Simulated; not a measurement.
# NiI2: which magnetic order is lowest, part 2 of 2

Aim: find out whether NiI2 carries moments, and which collinear order costs least.

Plane-wave spin-polarised DFT; first run at PBE with U = 6 eV on Ni d; each input names its own settings.

So far. Step 2 (Order 1, typed as ferro +): The run ends ferromagnetic, with moments up to 1.52 μB.

The database entry behind the starting cell differs from later determinations by our own check (an axis about 0.9 % short against later determinations), so it need not match the best structure at ambient conditions.

## (3) Run 2 (antiferro q=(0,0,1/2) +−)

Level of this step: PBE with U = 6 eV on Ni d; plane-wave spin-polarised DFT, collinear, PAW, self-consistent single point; PAW set soft_1.

Wavevectors q are in fractions of the reciprocal vectors of the first cell as typed.

Now an order with opposed moments, at the same cutoff and smearing.

To compare like with like, the orbital state of the lowest run so far is carried over.

This order needs a doubled cell of 6 atoms.

input.yaml reads:

```yaml
crystal:
  lattice:
    - [1.946, 1.1235236238, 6.5446666667]
    - [-1.946, 1.1235236238, 6.5446666667]
    - [0.0, -4.4940944954, 13.0893333334]
  atoms:
    - { symbol: Ni, position: [0.0, 0.0, 0.0], spin: 2.0 }
    - { symbol: Ni, position: [0.0, 0.0, 0.5], spin: -2.0 }
    - { symbol: I, position: [0.25, 0.25, 0.125] }
    - { symbol: I, position: [0.25, 0.25, 0.625] }
    - { symbol: I, position: [0.75, 0.75, 0.375] }
    - { symbol: I, position: [0.75, 0.75, 0.875] }
magnetization:
  spin_polarized: true
kpoints:
  mp_grid: { grid: [8, 8, 4] }
hamiltonian:
  xc: pbe
  hubbard:
    occupation_matrices:
      a0_more:
        matrix:
          - [0.9972, 0.0, 0.0, 0.0, 0.0]
          - [0.0, 0.9978, 0.0, 0.0, -0.0003]
          - [0.0, 0.0, 0.9978, -0.0003, 0.0]
          - [0.0, 0.0, -0.0003, 0.9972, 0.0]
          - [0.0, -0.0003, 0.0, 0.0, 0.9972]
      a0_less:
        matrix:
          - [0.9946, 0.0, 0.0, 0.0, 0.0]
          - [0.0, 0.4982, 0.0, 0.0, 0.336]
          - [0.0, 0.0, 0.4982, 0.336, 0.0]
          - [0.0, 0.0, 0.336, 0.7671, 0.0]
          - [0.0, 0.336, 0.0, 0.0, 0.7671]
    sites:
      - { site: 0, l: d, u_eff: 6.0, starting_ns: [{ spin: up, occupation_matrix: a0_more }, { spin: down, occupation_matrix: a0_less }] }
      - { site: 1, l: d, u_eff: 6.0, starting_ns: [{ spin: up, occupation_matrix: a0_less }, { spin: down, occupation_matrix: a0_more }] }
    projectors: ortho-atomic
  pseudopotentials: { kind: paw, paw: { folder: soft_1 } }
scf:
  occupations: { method: fermi_dirac, width: 0.05 }
  lower_state_search: "off"
checkpoint:
  write: ground.run
  compress: false
  write_wavefunctions: false
  write_every: 100000
output:
  write_density: true
  write_potential: true
  elf: true
  volumetric_format: npy
```

On the command line:

```console
$ dft run input.yaml --threads 4 --pin off --max-ram 8192MiB --backend cpu --events-out ev --progress --plain --runs-dir out
```

Numbers of over 12 decimals in the logs are rounded to 6 here.

Log:

```text
[...]
Crystal: 6 atoms, lattice volume = 171.709 Å³
Basis set: ecut = 420 eV, 3379 PW (Γ)
Bands: 65, of which v1, the nominal top of the filled ones, is band 52 counted from 1 (51 counted from 0)
Symmetry: 4 space group operations
[...]
k-points: 78 of 256
[...]
Starting moments: Σ|m| = 4 μB on 2 of 6 sites
Starting magnetic order: antiferromagnet; a translation exchanges its spin sublattices: spin-degenerate at every k-point
[...]
SCF iter   1: F=—  HF=-41739.344380 eV  |F-HF|=—  |Δ(HF+E_count)|=         —  Δρ=1.44e-1 (↑1.44e-1 ↓1.44e-1)  dr2=9.36e1  dr2_m=1.31e1  M=0.000 μB ∫|m|=0.729 μB  β_m=0.30  ethr=3.10e-3  ⟨swp⟩=7.5  Hψ=21134  notcnv=0  defer=120
[...]
SCF iter  17: F=-41728.970139 eV  HF=-41728.970139 eV  |F-HF|=1.55e-8  |Δ(HF+E_count)|=   1.26e-7  Δρ=3.63e-6 (↑3.63e-6 ↓3.63e-6)  dr2=4.26e-8  dr2_m=8.87e-9  M=0.000 μB ∫|m|=3.693 μB  ethr=9.62e-11  ⟨swp⟩=12.9  Hψ=26541  notcnv=0
SCF 1 converged in 17 iterations: F = -41728.970139 eV  dr2 = 4.26e-8
[...]
SCF converged after 17 iterations
Magnetization: 0.0000 μB (52.0000 up, 52.0000 down)
Absolute magnetization: 3.6680 μB (∫|ρ↑−ρ↓|, with the PAW one-centre terms)
[...]
Per-site moments (μB) at R_I (Å): [(1.518439, 1.146591), (-1.518439, 1.146591), (0.050156, 1.146591), (-0.050156, 1.146591), (-0.050156, 1.146591), (0.050156, 1.146591)]
Free energy (F): -41728.970139 eV
[...]
Internal energy: -41728.970137 eV  (E = F + TS)
E sigma→0 (E₀):  -41728.970138 eV
Entropy (-TS):   -0.000002 eV (-0.000 meV/atom)
Fermi energy:    8.780663 eV
[...]
--- Specified on-site occupations, and those of the state reported ---
  electrons in the specified blocks: 17.0248 specified, 17.0309 found
  site 0 (l=d) ↓: largest change of an orbital's occupation 0.0111; electrons 3.5252 specified, 3.5292 found; spectral distance 0.0122
  site 1 (l=d) ↑: largest change of an orbital's occupation 0.0111; electrons 3.5252 specified, 3.5292 found; spectral distance 0.0122
[...]
--- Band table (eV; the first three rows and the last of 156) ---
  k-point 0 ↑: bands = [... 48 lower, 7.8876, 7.8910, 8.0667, 8.0688, 9.7070, 9.7516, 11.7196, 12.0587, ... 9 higher]
  k-point 1 ↑: bands = [... 48 lower, 7.3608, 7.7500, 7.8241, 7.9611, 9.6374, 9.6803, 11.9304, 12.7047, ... 9 higher]
  k-point 2 ↑: bands = [... 48 lower, 7.2969, 7.3826, 7.7379, 7.8819, 9.5999, 9.6574, 12.4412, 12.5814, ... 9 higher]
  k-point 77 ↓: bands = [... 48 lower, 7.0468, 7.1915, 7.2257, 8.2211, 9.5141, 9.8607, 12.0835, 12.2320, ... 9 higher]
Occupation matrices written to <dir>
```

Run time: 28 s. Hardware: 4 threads of Intel Xeon Platinum 8375C at 2.90GHz (Ice Lake), shared host; peak memory 1.6 GiB; 1.8 min of CPU time.

Site moment by atom:

```
atom  site moment (μB)
 Ni1              1.52
 Ni2             -1.52
  I3              0.05
  I4             -0.05
  I5             -0.05
  I6              0.05
```

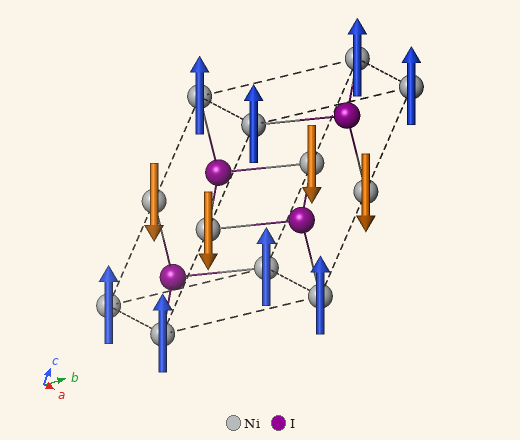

Site moment as arrows, the longest 1.52 μB. Up and down stand for the sign. Arrows give size and sign along the axis of quantisation, drawn up and down the page. The two directions have two colours. Bonds to atoms that aren't drawn are left out. Some periodic images of atoms are drawn too.

The run ends antiferromagnetic, with moments up to 1.52 μB, 0.411 meV an atom below the first run in free energy.

## (4) Start 3: ferro +

A self-consistent run from these starting moments shows which magnetic state they lead to.

An open shell under U can end in several orbital states, so this order is run again from the occupation matrices of the lowest run so far.

input.yaml reads:

```yaml
crystal:
  lattice:
    - [1.946, 1.1235236238, 6.5446666667]
    - [-1.946, 1.1235236238, 6.5446666667]
    - [0.0, -2.2470472477, 6.5446666667]
  atoms:
    - { symbol: Ni, position: [0.0, 0.0, 0.0], spin: 2.0 }
    - { symbol: I, position: [0.25, 0.25, 0.25] }
    - { symbol: I, position: [0.75, 0.75, 0.75] }
magnetization:
  spin_polarized: true
kpoints:
  mp_grid: { grid: [8, 8, 8] }
hamiltonian:
  xc: pbe
  hubbard:
    occupation_matrices:
      a0_more:
        matrix:
          - [0.997, 0.0, 0.0, -0.0001, 0.0]
          - [0.0, 0.9977, 0.0, 0.0, -0.0003]
          - [0.0, 0.0, 0.9977, -0.0003, 0.0]
          - [-0.0001, 0.0, -0.0003, 0.997, 0.0]
          - [0.0, -0.0003, 0.0, 0.0, 0.9969]
      a0_less:
        matrix:
          - [0.9948, 0.0, 0.0014, -0.0008, 0.0]
          - [0.0, 0.5082, 0.0, 0.0, 0.3325]
          - [0.0014, 0.0, 0.4954, 0.3398, 0.0]
          - [-0.0008, 0.0, 0.3398, 0.7633, 0.0]
          - [0.0, 0.3325, 0.0, 0.0, 0.7675]
    sites:
      - { site: 0, l: d, u_eff: 6.0, starting_ns: [{ spin: up, occupation_matrix: a0_more }, { spin: down, occupation_matrix: a0_less }] }
    projectors: ortho-atomic
  pseudopotentials: { kind: paw, paw: { folder: soft_1 } }
scf:
  occupations: { method: fermi_dirac, width: 0.05 }
  lower_state_search: "off"
checkpoint:
  write: ground.run
  compress: false
  write_wavefunctions: false
  write_every: 100000
```

Log:

```text
[...]
Free energy (F): -20864.483835 eV
[...]
Internal energy: -20864.483831 eV  (E = F + TS)
E sigma→0 (E₀):  -20864.483833 eV
Entropy (-TS):   -0.000004 eV (-0.001 meV/atom)
Fermi energy:    8.768307 eV
[...]
--- Specified on-site occupations, and those of the state reported ---
  electrons in the specified blocks: 8.5155 specified, 8.5124 found
[...]
Occupation matrices written to <dir>
[key lines of the parts left out:]
SCF converged after 16 iterations
Magnetization: 2.0000 μB (27.0000 up, 25.0000 down)
```

Wall time 17 s (4 threads); peak memory 0.94 GiB.

Site moment by atom:

```csv
atom,site moment (μB)
Ni1,1.52
I2,0.15
I3,0.15
```

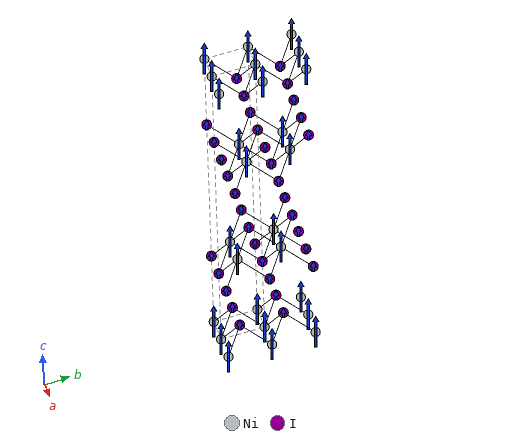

Site moment as arrows, the longest 1.52 μB. Up and down stand for the sign. Arrows give size and sign along the axis of quantisation, drawn up and down the page. Each arrow also spans its atom, so small moments look longer than they are. Bonds to atoms that aren't drawn are left out. 2×2×1 conventional cells are drawn. Some periodic images of atoms are drawn too.

The run ends ferromagnetic, with moments up to 1.52 μB.

It ends on the same state as the earlier run of this order.

## (5) The states side by side

Lowest of the starts tried; no proof of the ground state. Ranking, by row:

| typed order | final state | order kept | energy over the lowest (meV an atom) | energy (meV a magnetic atom) | largest moment (μB) | net moment (μB a cell) | atoms |
| --- | --- | --- | --- | --- | --- | --- | --- |
| antiferro q=(0,0,1/2) +- | antiferromagnetic | yes | 0 | 0 | 1.518 | 0 | 6 |
| ferro + | ferromagnetic | yes | 0.411 | 1.234 | 1.523 | 2 | 3 |

## (6) Results

| Property | Result |
| --- | --- |
| lowest state found | antiferromagnetic (typed antiferro q=(0,0,1/2) +−) |
| largest site moment in that state | 1.52 μB |
| net moment a cell in that state | 0 μB |
| next state | ferromagnetic, 1.23 meV a magnetic atom higher |

**Reading.** Of the runs that finished, the antiferromagnetic state from the start «antiferro q=(0,0,1/2) +−» lies lowest, with moments up to 1.52 μB, 1.2 meV a magnetic atom below the next, a ferromagnetic state. The two lowest states lie so close that the mesh, the functional or spin–orbit coupling could swap them. The moments on Ni change by no more than 1 % between the orders, so they keep their size.

To bear in mind: Only 2 distinct collinear end states were compared; further patterns, canted and longer-period orders are not in the ranking. The cell is a database entry; whether it is the phase that this substance takes at low temperature was not checked, so the results belong to this structure alone. The program's own search for lower states was off in the run that this rests on.

[Logs and program files are shortened in this print: banners, set-up blocks, solver, clock and traceback lines can be left out without a mark of their own.]

[Logs are printed without paths, hosts, clocks, repeated set-up lines and the standing remarks that a program may print on its own settings, such as how far it seeks lower states.]

[Hosts, paths, dates, database ids (printed as entryN), source tags and the programs' standing remarks are cut or masked in the printed files.]

[Where a cell is said to come from a database of computed structures, the database is the Materials Project.]
